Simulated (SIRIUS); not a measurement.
System: Cd, space group P6_3/mmc (No. 194).

The given structure:
```cif
data_structure
_symmetry_space_group_name_H-M 'P 1'
_symmetry_Int_Tables_number 1
_cell_length_a 3.0931
_cell_length_b 3.0931
_cell_length_c 10.4307
_cell_angle_alpha 90.000
_cell_angle_beta 90.000
_cell_angle_gamma 120.000
_cell_volume 86.42
loop_
_atom_site_label
_atom_site_type_symbol
_atom_site_fract_x
_atom_site_fract_y
_atom_site_fract_z
_atom_site_occupancy
Cd1 Cd 0.66667 0.33333 0.75000 1
Cd2 Cd 0.00000 0.00000 0.50000 1
Cd3 Cd 0.33333 0.66667 0.25000 1
Cd4 Cd 0.00000 0.00000 0.00000 1
```

Computed with SIRIUS 7.12.0: all-electron LAPW DFT, no spin polarisation; energies at scaled volumes of the given cell, shape and fractions fixed, counted from the fit's minimum, third-order Birch-Murnaghan fit. Level: PBEsol.

```json
{"setting": "k mesh", "value": "10×10×3"}
{"setting": "occupations", "value": "Fermi–Dirac"}
{"setting": "smearing width", "value": "0.05 eV"}
{"setting": "potentials", "value": "all electron FP LAPW"}
{"setting": "program settings", "value": "basis apw+lo standard, gk cutoff 3.31 1/bohr, pw cutoff 20 1/bohr"}
```

Predict the energy against volume. The volume takes the values 20.31, 20.74, 21.17, 21.61, 22.04, 22.47, 22.90 Å³/atom.

A third-order Birch–Murnaghan fit gives V0 = 20.83 Å³/atom, B0 = 61.1 GPa. The energy is 2.64 meV/atom at volume 20.31 Å³/atom and 30.43 meV/atom at 22.90 Å³/atom; the lowest computed point is at volume 20.74 Å³/atom (0.11 meV/atom), and no other minimum shows.

| volume (Å³/atom) | energy (meV/atom) |
| --- | --- |
| 20.31 | 2.64 |
| 20.74 | 0.11 |
| 21.17 | 1.00 |
| 21.61 | 4.94 |
| 22.04 | 11.65 |
| 22.47 | 19.91 |
| 22.90 | 30.43 |

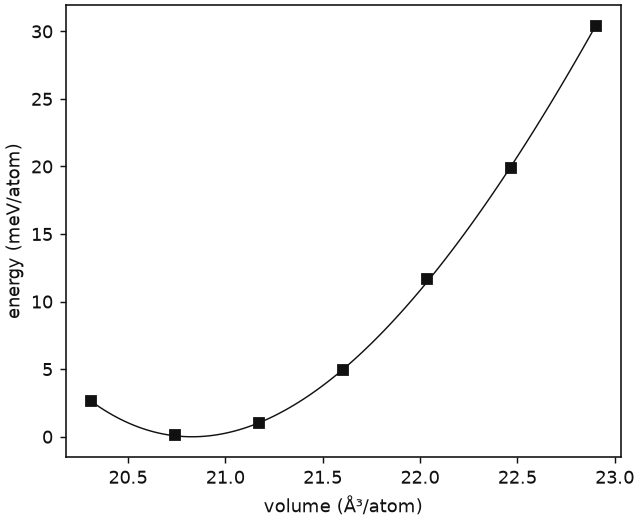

Keep in mind: shape and atomic fractions are frozen while scaling, which makes layered, chain and framework solids too stiff.

The PBEsol equation of state behind this (4 atoms in its input) took 17 min of wall time on one thread of Arm Neoverse V1. The host was shared with other jobs, which can slow a run.
